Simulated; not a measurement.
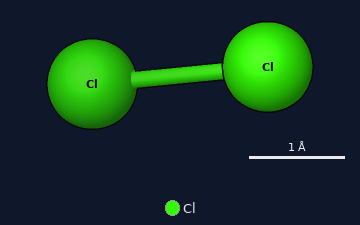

The input geometry (ball-and-stick view, seen at a tilt).

# Geometry relaxation of Cl2

- system: Cl2
- method: RKS PBE0-D4/def2-TZVP

### Output
```
Functional definition: PBE0
  name "PBE0"
  cite "Adamo & Barone, J. Chem. Phys. 110, 6158 (1999) doi:10.1063/1.478522"
  cite "Perdew, Burke & Ernzerhof, Phys. Rev. Lett. 77, 3865 (1996) doi:10.1103/PhysRevLett.77.3865"
  parent pbe
  parameter a = 0.25
  parameter kappa = 0.804
  parameter beta = 0.06672455060314922
  exchange = (1 - a)*pbe_x(kappa = kappa, mu = beta*pi^2/3) + a*exact_x
  correlation = pbe_c(beta = beta)
536 factors; their error is unknown
mean field evaluation 1: about -25036.7203 eV, gradient 7.8e0 eV
mean field evaluation 2: about -25036.7934 eV, gradient 4.5e0 eV
mean field evaluation 4: about -25036.8319 eV, gradient 2.4e-1 eV
mean field evaluation 8: about -25036.9078 eV, gradient 1.9e-3 eV
mean field -25036.90780272 eV, -920.0893911245 hartree, gradient 4.4e-6 eV, S^2 0.000000; 0 other end points of the search recorded, 0 dependent functions left out
the calculation of the forces begins
reference -25036.90782188 eV, -920.0893918284 hartree; 17, 17 occupied and 57, 57 virtual orbitals, 536 factors
relax step   1: F+E_penalty+E_count = -25036.93279712 eV  Δ(F+E_penalty+E_count) = +0.000e0 eV  max|allowed force component| = 1.850e-2 eV/Å  Δτ_max = 0.0000 Å  (24 SCF iters, accepted)
these checks for a lower state are left out or cut short: starts, cluster_reference, orbital_swaps, neighbouring_geometries, increment
536 factors; their error is unknown
mean field evaluation 16: about -25036.9078 eV, gradient 6.6e-6 eV
mean field -25036.90781476 eV, -920.0893915669 hartree, gradient 1.9e-5 eV, S^2 0.000000; 0 other end points of the search recorded, 0 dependent functions left out
the calculation of the forces begins
reference -25036.90783392 eV, -920.0893922709 hartree; 17, 17 occupied and 57, 57 virtual orbitals, 536 factors
relax step   2: F+E_penalty+E_count = -25036.93280843 eV  Δ(F+E_penalty+E_count) = -1.131e-5 eV  max|allowed force component| = 3.514e-4 eV/Å  Δτ_max = 0.0005 Å  (19 SCF iters, accepted)
536 factors; their error is unknown
mean field evaluation 32: about -25036.9078 eV, gradient 3.8e-6 eV
mean field -25036.90781476 eV, -920.0893915669 hartree, gradient 1.9e-5 eV, S^2 0.000000; 1 other end points of the search recorded, 0 dependent functions left out
the calculation of the forces begins
reference -25036.90783392 eV, -920.0893922709 hartree; 17, 17 occupied and 57, 57 virtual orbitals, 536 factors
Total energy: -25036.93282758 eV, -920.0903107711 hartree
Atom 0 at    -0.455076     0.936133    -1.878198 Å, force    -0.000183     0.000351     0.000139 eV/Å
Atom 1 at     0.407436    -0.722967    -2.536467 Å, force     0.000183    -0.000351    -0.000139 eV/Å
Dipole moment:     0.000000    -0.000000    -0.000000 e Å
```

### Trajectory as extended XYZ (Å, eV, eV/Å), 2 frames, from step=1 to step=2
```
2
Properties=species:S:1:pos:R:3:forces:R:3 step=1 energy=-25036.93280
Cl   -0.4549    0.9357   -1.8784   -0.0096   0.0185   0.0073
Cl    0.4072   -0.7225   -2.5363    0.0096  -0.0185  -0.0073
2
Properties=species:S:1:pos:R:3:forces:R:3 step=2 energy=-25036.93281
Cl   -0.4551    0.9361   -1.8782   -0.0002   0.0004   0.0001
Cl    0.4074   -0.7230   -2.5365    0.0002  -0.0004  -0.0001
```

This output came from the following input.

### The input
```yaml
crystal:
  periodic: [false, false, false]
  atoms:
    - {symbol: Cl, position_ang: [-0.454857, 0.935713, -1.878365]}
    - {symbol: Cl, position_ang: [0.407217, -0.722547, -2.536300]}
basis:
  gaussian: {orbitals: def2-TZVP}
hamiltonian: {xc: pbe0, dispersion: d4}
relax: {f_tol: 0.005, max_steps: 200}
```

Command:
```bash
dft run in.yaml --threads 4 --pin off --events-out ev --progress --plain --max-ram 9574MiB
```

### Key numbers

| quantity | value |
| --- | --- |
| outcome | converged |
| total energy | −25036.9328 eV |
| mean-field energy | −25036.9078 eV |
| dispersion energy | −0.0250 eV |
| SCF solution under orbital rotations | stable |
| largest force (length of the vector) at the end | under 0.001 eV/Å |
| dipole moment | 0.00 D |
| hardware | 4 threads of Arm Neoverse V2, 23 GiB of memory available, shared host |
| wall time | 0.95 s (CPU time 2.9 s) |
| peak memory | 0.43 GiB |
